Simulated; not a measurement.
# Angle-resolved view of monolayer V2O5, part 3 of 4

How far below the vacuum do the levels of monolayer V2O5 lie, and where along the normal do they sit?

DFT, PBEsol+U, plane-wave PAW, default files, scalar-relativistic.

So far, ionisation potential, upper face (eV): step 3 (relaxing the atoms) 8.77.

## (4) Bands by layer

The main run: bands along the zone's path, the projected DOS and the planar potential.

input.yaml reads:

```yaml
crystal:
  lattice:
    - [6.2788537958, -0.0096791819, 0.0]
    - [1.5930053099, 6.2152207815, 0.0]
    - [0.0, 0.0, 19.5947179511]
  atoms:
    - { symbol: O, position: [0.468441728, 0.2914800833, 0.615091533] }
    - { symbol: O, position: [0.1612882143, 0.8596287183, 0.5981675827] }
    - { symbol: O, position: [0.1179886687, 0.2898819829, 0.5352543303] }
    - { symbol: V, position: [0.4063158866, 0.2898430162, 0.5378126461], spin: 2.0 }
    - { symbol: V, position: [0.2513240237, 0.8353726949, 0.522791517], spin: 2.0 }
    - { symbol: O, position: [0.4634197138, 0.9845416869, 0.5113069944] }
    - { symbol: O, position: [0.362347683, 0.5632257643, 0.5062787906] }
    - { symbol: O, position: [0.787151919, 0.6462220269, 0.4937212094] }
    - { symbol: O, position: [0.6860798882, 0.2249061043, 0.4886930056] }
    - { symbol: V, position: [0.8981755783, 0.3740750962, 0.477208483], spin: 2.0 }
    - { symbol: V, position: [0.7431837154, 0.919604775, 0.4621873539], spin: 2.0 }
    - { symbol: O, position: [0.0315109333, 0.9195658082, 0.4647456697] }
    - { symbol: O, position: [-0.0117886123, 0.3498190728, 0.4018324173] }
    - { symbol: O, position: [0.681057874, 0.9179677079, 0.384908467] }
magnetization:
  spin_polarized: true
kpoints:
  mp_grid: { grid: [4, 4, 1] }
scf:
  occupations: { method: fermi_dirac, width: 0.02 }
  n_extra_bands: 17
hamiltonian:
  xc: pbesol
  pseudopotentials: { kind: paw }
  hubbard:
    projectors: ortho-atomic
    sites: [{ species: V, l: d, u_eff: 3.25 }]
output:
  forces: true
  write_potential: true
  volumetric_format: []
  dos:
    projected: true
    de: 0.05
    e_range: [-30, 12]
    method: { smearing: { sigma: 0.12, scheme: gaussian } }
  eigenstates:
    kpoints:
      - [0.5, 0.0, 0.0]
      - [0.4375, 0.0, 0.0]
      - [0.375, 0.0, 0.0]
      - [0.3125, 0.0, 0.0]
      - [0.25, 0.0, 0.0]
      - [0.1875, 0.0, 0.0]
      # [... 30 more points ...]
      - [0.41666667, -0.41666667, 0.0]
      - [0.45833333, -0.45833333, 0.0]
    e_range: [-8.0, 6.0]
    unfold:
      supercell_matrix: [[1, 0, 0], [0, 1, 0], [0, 0, 1]]
      layers:
        axis: 3
        edges: [0.180772, 0.433976, 0.452238, 0.547762, 0.56733, 0.819227]
```

On the command line:

```bash
> dft run input.yaml --threads 4 --pin off --max-ram 14336MiB --backend cpu --events-out ev --progress --plain --runs-dir out
```

Numbers of over 12 decimals in the logs are rounded to 6 here.

The log of the run:

```text
[...]
Crystal: 14 atoms, lattice volume = 764.975 Å³
Basis set: ecut = 420 eV, 14939 PW (Γ), exchange–correlation on 90×90×270 points (8 copies of the dense FFT grid, shifted against one another)
Bands: 73, of which v1, the nominal top of the filled ones, is band 56 counted from 1 (55 counted from 0)
Symmetry: 2 space group operations
[...]
k-points: 10 of 16
[...]
Starting moments: Σ|m| = 8 μB on 4 of 14 sites
[...]
SCF iter   1: F=—  HF=-17159.137841 eV  |F-HF|=—  |Δ(HF+E_count)|=         —  Δρ=8.47e-2 (↑8.47e-2 ↓5.28e-2)  dr2=1.11e2  dr2_m=1.06e1  M=0.000 μB ∫|m|=2.437 μB  β_m=0.30  ethr=3.10e-3  ⟨swp⟩=7.5  Hψ=5577  notcnv=0
[...]
SCF iter  26: F=-17141.659726 eV  HF=-17141.659726 eV  |F-HF|=6.91e-11  |Δ(HF+E_count)|=  3.64e-11  Δρ=1.06e-7 (↑8.79e-8 ↓1.06e-7)  dr2=8.22e-11  dr2_m=4.74e-11  M=0.000 μB ∫|m|=0.000 μB  ethr=1.00e-12  ⟨swp⟩=4.5  Hψ=6367  notcnv=0
SCF 1 converged in 26 iterations: F = -17141.659726 eV  dr2 = 8.22e-11
[...]
NSCF: frozen V_eff on 38 k-points
SCF converged after 26 iterations
Magnetization: 0.0000 μB (56.0000 up, 56.0000 down)
Absolute magnetization: 0.0000 μB (∫|ρ↑−ρ↓|, with the PAW one-centre terms)
[...]
Per-site moments (μB) at R_I (Å): [(-1.1532366393327974e-6, 0.645305), (1.9568648625557862e-6, 0.649846), (-2.9118411808978385e-7, 0.728896), (6.891881266148856e-7, 0.645305), (-1.3397997136856007e-6, 0.649846), (3.828797641528146e-7, 0.757163), (-3.290144641265475e-7, 0.719078), (-3.2901446404633556e-7, 0.719078), (3.8287976433276953e-7, 0.757163), (-1.3397997136880622e-6, 0.649846), (6.891881266829463e-7, 0.645305), (-2.911841181101366e-7, 0.728896), (1.9568648625875953e-6, 0.649846), (-1.1532366392415516e-6, 0.645305)]
Free energy (F): -17141.659726 eV
[...]
Internal energy: -17141.659726 eV  (E = F + TS)
E sigma→0 (E₀):  -17141.659726 eV
Fermi energy:    -4.431343 eV
[...]
--- Forces (eV/Å), atoms counted from 1 ---
  atom   1  O      0.00016405     0.00084301     0.01079870
  atom   2  O      0.00043998     0.00043711     0.00524121
  atom   3  O      0.00801618    -0.00389448     0.00216873
  atom   4  V     -0.00641173    -0.00323723     0.01737941
  atom   5  V     -0.00178453     0.01126279     0.01822021
  atom   6  O      0.00952458     0.00854744     0.00202723
  atom   7  O      0.00085815    -0.01119474     0.00005688
  atom   8  O     -0.00085815     0.01119474    -0.00005688
  atom   9  O     -0.00952458    -0.00854744    -0.00202723
  atom  10  V      0.00178453    -0.01126279    -0.01822021
  atom  11  V      0.00641173     0.00323723    -0.01737941
  atom  12  O     -0.00801618     0.00389448    -0.00216873
  atom  13  O     -0.00043998    -0.00043711    -0.00524121
  atom  14  O     -0.00016405    -0.00084301    -0.01079870
  max |Σ_I F_I| component: 5.96e-19 eV/Å
--- Band table (eV; the first three rows and the last of 20) ---
  k-point 0 ↑: bands = [... 52 lower, -6.2364, -6.1205, -5.9479, -5.8536, -2.7974, -2.7841, -2.0010, -1.9682, ... 13 higher]
  k-point 1 ↑: bands = [... 52 lower, -6.3072, -6.0800, -5.8625, -5.8341, -2.8617, -2.7854, -2.1364, -1.9452, ... 13 higher]
  k-point 2 ↑: bands = [... 52 lower, -6.2718, -6.0509, -5.9199, -5.8235, -2.8874, -2.8275, -2.0831, -1.9168, ... 13 higher]
  k-point 9 ↓: bands = [... 52 lower, -6.2556, -6.0441, -5.9669, -5.7091, -3.1463, -3.1112, -2.2772, -2.0898, ... 13 higher]
Occupation matrices written to <dir>
```

It took 2.1 min on 4 threads of Arm Neoverse V2, shared host; peak memory 3.5 GiB; 8.1 min of CPU time.

This step gave:

| Quantity | Value |
| --- | --- |
| free energy | -17141.6597 eV |
| zero of energy | valence-band maximum |
| share of occupied states in no projected shell | 0.005 of the occupied states in the window |
| upper vacuum level less the lowest empty level (Kohn–Sham affinity) | 6.210 eV |

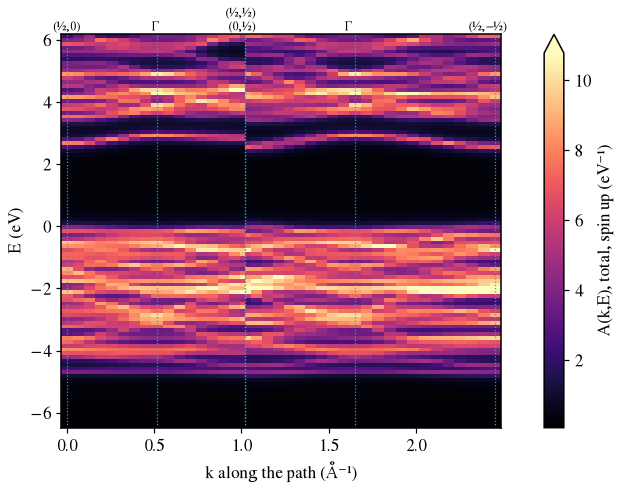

A(k,E), total, spin up over k along the path and E. Zero: valence-band maximum.

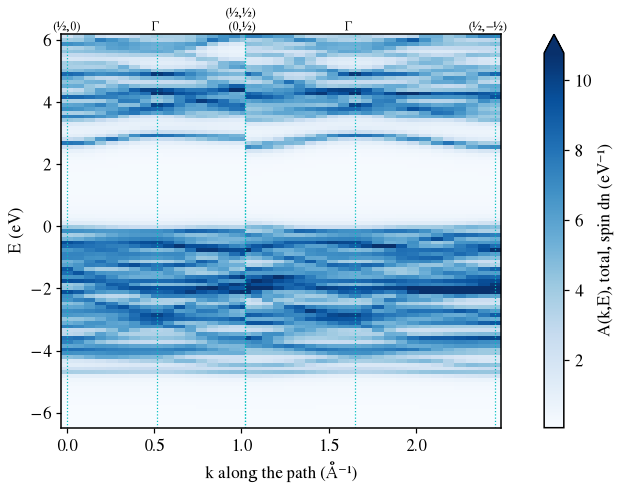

A(k,E), total, spin dn over k along the path and E. Zero: valence-band maximum.

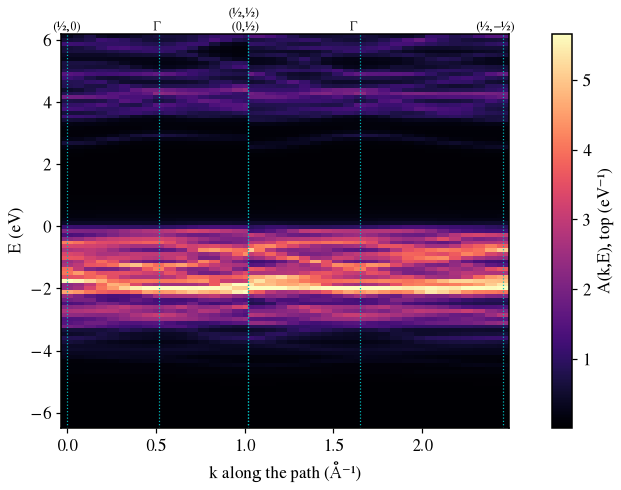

A(k,E), top over k along the path and E. Zero: valence-band maximum.

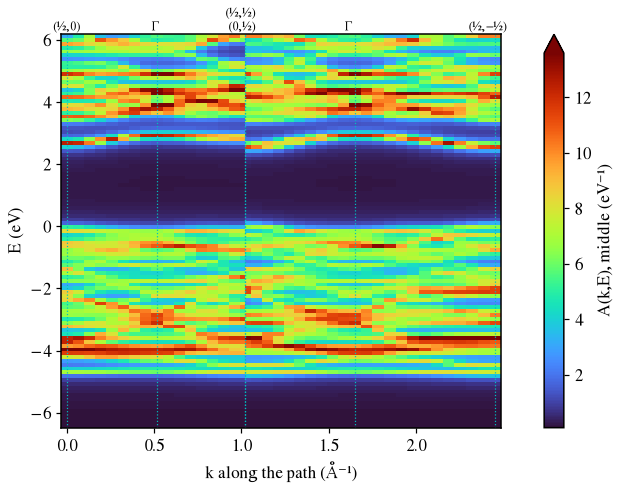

A(k,E), middle over k along the path and E. Zero: valence-band maximum.

Peaks of A(k,E) at the labelled points: for each region the eleven nearest the zero at most, each over 6 % of that point's highest, and the highest may be left out; weight and spread sum the levels within three half widths or 0.3 eV, so near peaks share levels. Peaks of the spectral function, the first 40 of 165 rows:

| point | weight on | E (eV) | A (1/eV) | weight near the peak | rms spread of levels (eV) |
| --- | --- | --- | --- | --- | --- |
| (½,0) | total | -2.66 | 13.77 | 8 | 0.181 |
| (½,0) | total | -2.4 | 13.7 | 8 | 0.191 |
| (½,0) | total | -2.28 | 14.86 | 8 | 0.127 |
| (½,0) | total | -2.12 | 18.95 | 8 | 0.127 |
| (½,0) | total | -1.74 | 19.18 | 6 | 0.09 |
| (½,0) | total | -1.42 | 19.61 | 8 | 0.127 |
| (½,0) | total | -1.2 | 13.43 | 10 | 0.209 |
| (½,0) | total | -0.98 | 15.16 | 8 | 0.173 |
| (½,0) | total | -0.92 | 15.33 | 8 | 0.173 |
| (½,0) | total | -0.56 | 20.88 | 8 | 0.095 |
| (½,0) | total | -0.14 | 13.65 | 4 | 0.045 |
| (½,0) | top | -2.66 | 2.693 | 1.378 | 0.157 |
| (½,0) | top | -2.1 | 4.698 | 1.305 | 0.072 |
| (½,0) | top | -1.74 | 5.665 | 1.767 | 0.087 |
| (½,0) | top | -1.54 | 4.1 | 2.617 | 0.146 |
| (½,0) | top | -1.44 | 4.444 | 2.386 | 0.178 |
| (½,0) | top | -1.2 | 3.067 | 2.304 | 0.209 |
| (½,0) | top | -0.98 | 3.715 | 1.858 | 0.168 |
| (½,0) | top | -0.7 | 3.161 | 2.127 | 0.159 |
| (½,0) | top | -0.56 | 4.386 | 1.68 | 0.096 |
| (½,0) | top | -0.16 | 2.108 | 1.016 | 0.164 |
| (½,0) | top | 2.68 | 0.594 | 0.143 | 0.014 |
| (½,0) | middle | -2.66 | 6.712 | 4.264 | 0.193 |
| (½,0) | middle | -2.4 | 8.727 | 4.834 | 0.177 |
| (½,0) | middle | -2.28 | 9.019 | 4.399 | 0.122 |
| (½,0) | middle | -2.12 | 8.634 | 4.399 | 0.122 |
| (½,0) | middle | -1.74 | 6.384 | 1.992 | 0.091 |
| (½,0) | middle | -1.4 | 9.328 | 3.738 | 0.124 |
| (½,0) | middle | -1.2 | 6.395 | 4.587 | 0.205 |
| (½,0) | middle | -0.92 | 6.845 | 3.676 | 0.181 |
| (½,0) | middle | -0.58 | 10.12 | 3.906 | 0.096 |
| (½,0) | middle | -0.14 | 8.278 | 2.503 | 0.045 |
| (½,0) | middle | 2.68 | 12.44 | 3.154 | 0.014 |
| Γ | total | -3.22 | 13.36 | 6 | 0.093 |
| Γ | total | -3.02 | 18.69 | 12 | 0.161 |
| Γ | total | -2.82 | 21.22 | 12 | 0.167 |
| Γ | total | -2.6 | 12.66 | 6 | 0.1 |
| Γ | total | -2.02 | 20.92 | 10 | 0.17 |
| Γ | total | -1.72 | 17.26 | 8 | 0.201 |
| Γ | total | -1.3 | 19.61 | 6 | 0.07 |

The DOS has structure finer than the step of the table below, so its rows give means over 1 eV, whole bins alone (the curve runs from -19.1 to 5.60 eV). Peaks (eV: height): total -16.1: 19.1, -15.1: 17.7, -2.0: 21.1, 4.2: 17.2; O 2p -2.7: 11.8, -2.0: 15.0, -0.7: 15.4, -0.2: 14.0; V 3d 2.8: 9.20, 3.8: 10.6, 4.2: 11.2, 4.9: 8.16; V 4p* -15.4: 0.425, -15.1: 0.461, 4.2: 0.454, 4.9: 0.434; O 2s -17.2: 5.71, -16.1: 16.7, -15.4: 13.4, -15.1: 15.3.

* holds the states left over by the projection beside any projected weight of its own. DOS against E, zero at the valence-band maximum; means over each step; values in states/eV/cell:

| E (eV) | total | O 2p | V 3d | V 4p* | O 2s | V 4s |
| --- | --- | --- | --- | --- | --- | --- |
| -18 | 0.00332 | 2.1e-5 | 7.9e-5 | 1.4e-5 | 0.00253 | 6.7e-4 |
| -17 | 2.94 | 0.0217 | 0.0996 | 0.0232 | 2.35 | 0.442 |
| -16 | 10.2 | 0.0547 | 0.697 | 0.158 | 8.86 | 0.416 |
| -15 | 6.84 | 0.0342 | 0.555 | 0.181 | 5.89 | 0.165 |
| -14 | 0 | 0 | 0 | 0 | 0 | 0 |
| -13 | 0 | 0 | 0 | 0 | 0 | 0 |
| -12 | 0 | 0 | 0 | 0 | 0 | 0 |
| -11 | 0 | 0 | 0 | 0 | 0 | 0 |
| -10 | 0 | 0 | 0 | 0 | 0 | 0 |
| -9 | 0 | 0 | 0 | 0 | 0 | 0 |
| -8 | 0 | 0 | 0 | 0 | 0 | 0 |
| -7 | 0 | 0 | 0 | 0 | 0 | 0 |
| -6 | 0 | 0 | 0 | 0 | 0 | 0 |
| -5 | 2.20 | 1.61 | 0.494 | 0.0296 | 0.00667 | 0.0621 |
| -4 | 10.2 | 6.87 | 3.04 | 0.112 | 0.0225 | 0.176 |
| -3 | 12.2 | 8.51 | 3.39 | 0.128 | 0.127 | 0.0569 |
| -2 | 14.9 | 11.0 | 3.30 | 0.215 | 0.356 | 0.0628 |
| -1 | 13.7 | 12.1 | 1.19 | 0.219 | 0.114 | 0.0377 |
| 0 | 6.78 | 6.43 | 0.242 | 0.0607 | 0.0337 | 0.00620 |
| 1 | 0 | 0 | 0 | 0 | 0 | 0 |
| 2 | 0.142 | 0.0134 | 0.125 | 0.00151 | 8.1e-4 | 9.0e-4 |
| 3 | 4.75 | 0.663 | 3.95 | 0.0720 | 0.0462 | 0.0204 |
| 4 | 13.5 | 3.71 | 9.17 | 0.339 | 0.295 | 0.0386 |
| 5 | 8.83 | 2.71 | 5.53 | 0.299 | 0.262 | 0.0231 |

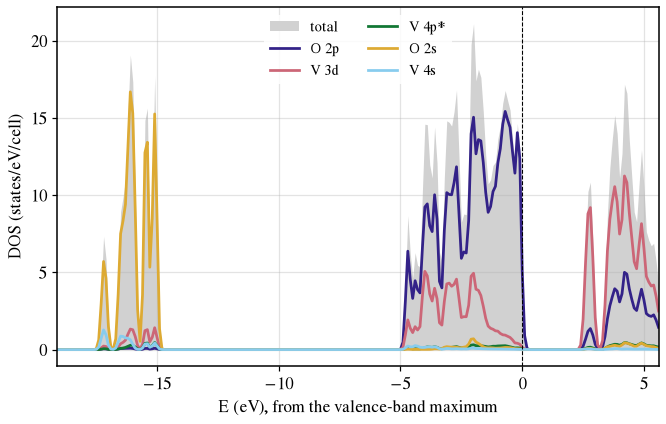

DOS against E.

Simulated valence spectra by photon energy, shown to 13 eV, since a deeper line would dwarf them at some energies; the 100 % can be that line's tail at the edge; this run's widths, added to any smearing of the DOS itself: Gaussian 0.3 eV, Lorentzian 0.05 eV plus 0.08 an eV of depth. The intensity by binding energy, zero at the valence-band maximum; values in % of the maximum within 13 eV:

| binding energy (eV) | 21.2 eV | 100 eV | 150 eV | 1486.7 eV | 8047.8 eV |
| --- | --- | --- | --- | --- | --- |
| 0 | 46.7 | 37.2 | 35.5 | 29.9 | 20.0 |
| 2 | 97.0 | 98.0 | 98.2 | 99.1 | 99.5 |
| 4 | 56.8 | 59.4 | 60.5 | 52.4 | 40.7 |
| 6 | 2.04 | 2.25 | 2.37 | 3.91 | 6.87 |
| 8 | 0.559 | 0.884 | 1.04 | 3.79 | 8.79 |
| 10 | 0.270 | 0.856 | 1.13 | 6.19 | 15.3 |
| 12 | - | 1.54 | 2.18 | 14.0 | 35.3 |

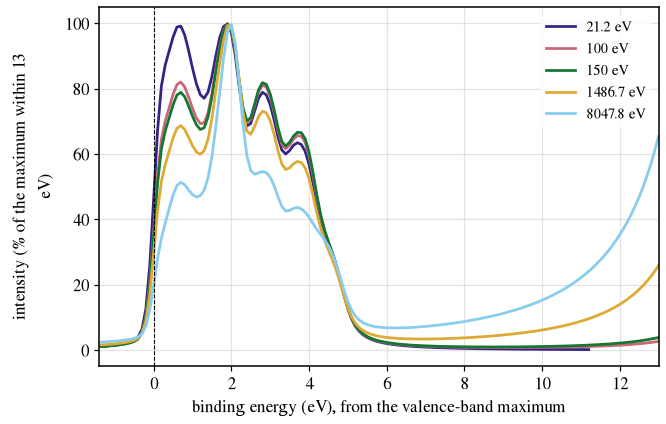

Intensity against binding energy.

Maxima picked by a test of local sharpness, so broad peaks and shoulders can be missing; peaks within 0.45 eV of a curve's cut are left out. Valence peaks, by row:

| photon energy (eV) | binding energy (eV) | height (% of the maximum within 13 eV) | main shell | its share (%) |
| --- | --- | --- | --- | --- |
| 21.2 | 3.722 | 63.52 | O 2p | 75.94 |
| 21.2 | 2.822 | 79.03 | O 2p | 77.85 |
| 21.2 | 1.872 | 100 | O 2p | 82.42 |
| 21.2 | 0.6722 | 99.49 | O 2p | 95.07 |
| 100 | 15.82 | 29.83 | O 2s | 84.76 |
| 100 | 3.722 | 65.77 | O 2p | 54.62 |
| 100 | 2.822 | 81.31 | O 2p | 57.41 |
| 100 | 1.922 | 100 | O 2p | 63.27 |
| 100 | 0.6722 | 82.16 | O 2p | 87.67 |
| 150 | 15.82 | 43.84 | O 2s | 88.62 |
| 150 | 3.722 | 66.81 | O 2p | 50.97 |
| 150 | 2.822 | 82.07 | O 2p | 53.47 |
| 150 | 1.922 | 100 | O 2p | 58.96 |
| 150 | 0.6722 | 79 | O 2p | 85.58 |
| 1487 | 15.92 | 303.4 | O 2s | 97.39 |
| 1487 | 3.722 | 57.81 | O 2p | 45.86 |
| 1487 | 2.822 | 73.27 | O 2p | 45.9 |
| 1487 | 1.972 | 100 | O 2p | 43.63 |
| 1487 | 0.6722 | 68.8 | O 2p | 75.06 |
| 8048 | 15.92 | 769.7 | O 2s | 96.32 |
| 8048 | 3.672 | 43.7 | V 4s | 30.99 |
| 8048 | 2.822 | 54.7 | O 2s | 42.1 |
| 8048 | 1.972 | 100 | O 2s | 61.56 |
| 8048 | 0.6722 | 51.36 | O 2p | 48.13 |

From the valence-band maximum. Planar mean, electrostatic potential against z:

| z (Å) | planar mean, electrostatic potential (eV) |
| --- | --- |
| 0 | 8.77 |
| 1 | 8.77 |
| 2 | 8.77 |
| 3 | 8.77 |
| 4 | 8.77 |
| 5 | 8.77 |
| 6 | 8.76 |
| 7 | 7.80 |
| 8 | 4.49 |
| 9 | -2.10 |
| 10 | -7.55 |
| 11 | 2.04 |
| 12 | 4.89 |
| 13 | 8.60 |
| 14 | 8.77 |
| 15 | 8.77 |
| 16 | 8.77 |
| 17 | 8.77 |
| 18 | 8.77 |
| 19 | 8.77 |

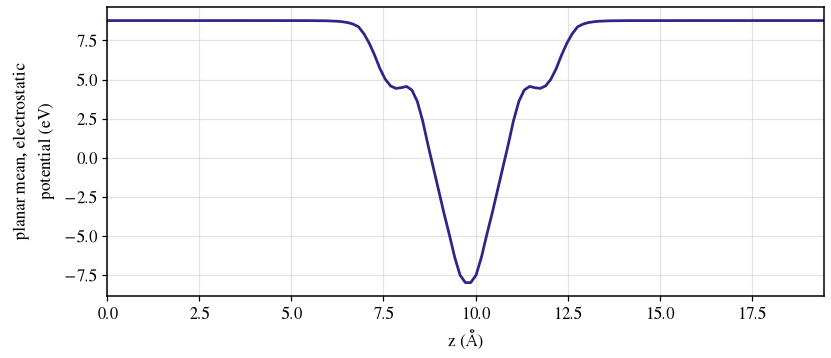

Planar mean, electrostatic potential, plotted against z.

Shapes are the site's partial DOS without matrix elements, which overweights lines from ligand s bands. Table of intensity by emission energy less the core level's binding energy, zero at the valence-band maximum; read off at these points; values in % of the unpolarised maximum:

| emission energy less the core level's binding energy (eV) | O K | O K, E along x | O K, E along y | O K, E along z | V L-alpha |
| --- | --- | --- | --- | --- | --- |
| -18.0 | 0.150 | 0.145 | 0.143 | 0.162 | 2.54 |
| -16.0 | 0.365 | 0.309 | 0.282 | 0.504 | 12.4 |
| -14.0 | 0.217 | 0.198 | 0.192 | 0.262 | 3.94 |
| -12.0 | 0.242 | 0.252 | 0.253 | 0.220 | 1.11 |
| -10.0 | 0.385 | 0.413 | 0.419 | 0.323 | 0.911 |
| -8.0 | 0.777 | 0.861 | 0.871 | 0.600 | 1.42 |
| -6.0 | 2.94 | 3.65 | 3.44 | 1.73 | 4.91 |
| -4.0 | 48.4 | 52.8 | 68.7 | 23.8 | 78.1 |
| -2.0 | 86.1 | 84.6 | 69.7 | 104 | 96.2 |
| -0.9 | 98.2 | 89.8 | 96.6 | 108 | 41.1 |
| -0.7 | 99.9 | 91.8 | 95.2 | 113 | 33.7 |
| 0.0 | 55.4 | 52.4 | 51.6 | 62.3 | 13.0 |

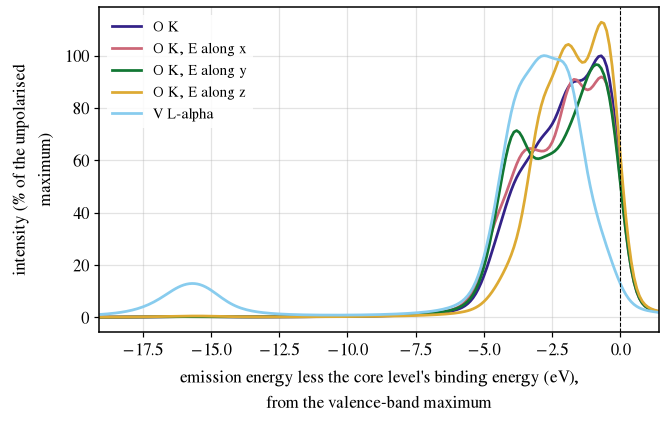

Intensity, plotted against emission energy less the core level's binding energy.

Sums over each group's atoms; left-over states aren't shared out by site. Site centres, by row:

| group | element | shell | occupied states | centre of occupied part (eV) | centre up to the window's top (eV) |
| --- | --- | --- | --- | --- | --- |
| layer 1 | O | 2s | 3.63 | -14.51 | -14.39 |
| layer 1 | O | 2p | 8.811 | -1.592 | -0.4984 |
| layer 2 | O | 2s | 10.51 | -15.99 | -14.93 |
| layer 2 | O | 2p | 29.01 | -2.333 | -1.643 |
| layer 2 | V | 4s | 1.426 | -12.73 | -11.79 |
| layer 2 | V | 3d | 13 | -4.105 | 0.7712 |
| layer 3 | O | 2s | 3.63 | -14.51 | -14.39 |
| layer 3 | O | 2p | 8.811 | -1.592 | -0.4984 |

Shapes are the site's partial DOS without matrix elements, which overweights lines from ligand s bands. Emission peaks, by row:

| line | energy (eV) | height (%) |
| --- | --- | --- |
| O K | -0.7222 | 100 |
| O K, E along x | -3.322 | 64.53 |
| O K, E along x | -1.672 | 90.99 |
| O K, E along x | -0.6722 | 91.9 |
| O K, E along y | -3.822 | 71.39 |
| O K, E along y | -0.8722 | 96.66 |
| O K, E along z | -1.922 | 104.3 |
| O K, E along z | -0.6722 | 112.9 |
| V L-alpha | -15.67 | 12.97 |
| V L-alpha | -2.772 | 100 |

Recipe: projected DOS times atomic cross section and asymmetry factor (unpolarised light, 54.7° from the beam), occupied states only, Fermi edge at 20 K, a Lorentzian width of 0.05 eV growing by 0.08 eV per eV of binding energy, and a resolution of 0.3 eV. Each atom is damped by exp[−depth/(λ cos θ)], θ = 30° from the normal, λ from the universal curve. Curves are cut 10 eV under the photon energy, above any shell that the free atom's threshold puts out of reach, or at the lower edge of the window: 11.2 eV at 21.2 eV, 19.1 eV at 100 eV, 19.1 eV at 150 eV, 19.1 eV at 1486.7 eV and 19.1 eV at 8047.8 eV. A star in tables and legends marks shells that hold the states left over by the projection (0.5 % of the filled ones), a stand-in for orbitals that the files don't project on. Matrix elements of the solid and inelastic losses aren't modelled, nor non-dipole terms, which matter above 3 keV.

How the area divides among the shells (%):

| shell | 21.2 eV | 100 eV | 150 eV | 1486.7 eV | 8047.8 eV |
| --- | --- | --- | --- | --- | --- |
| O 2s | 0.0 | 18.5 | 26.0 | 76.1 | 90.1 |
| O 2p | 84.6 | 53.7 | 46.2 | 13.6 | 3.1 |
| V 4s | 0.0 | 0.1 | 0.2 | 1.6 | 5.4 |
| V 3d | 15.4 | 27.6 | 27.5 | 8.4 | 1.2 |

[end of part 3 of 4]

[Logs are printed without paths, hosts, clocks, repeated set-up lines and the standing remarks that a program may print on its own settings, such as how far it seeks lower states.]

[Hosts, paths, dates, database ids (printed as entryN), source tags and the programs' standing remarks are cut or masked in the printed files.]

[Maps of the electrostatic potential energy from the program leave out the sawtooth potential of an applied field or a dipole correction, so their vacuum need not be flat; work functions include it.]
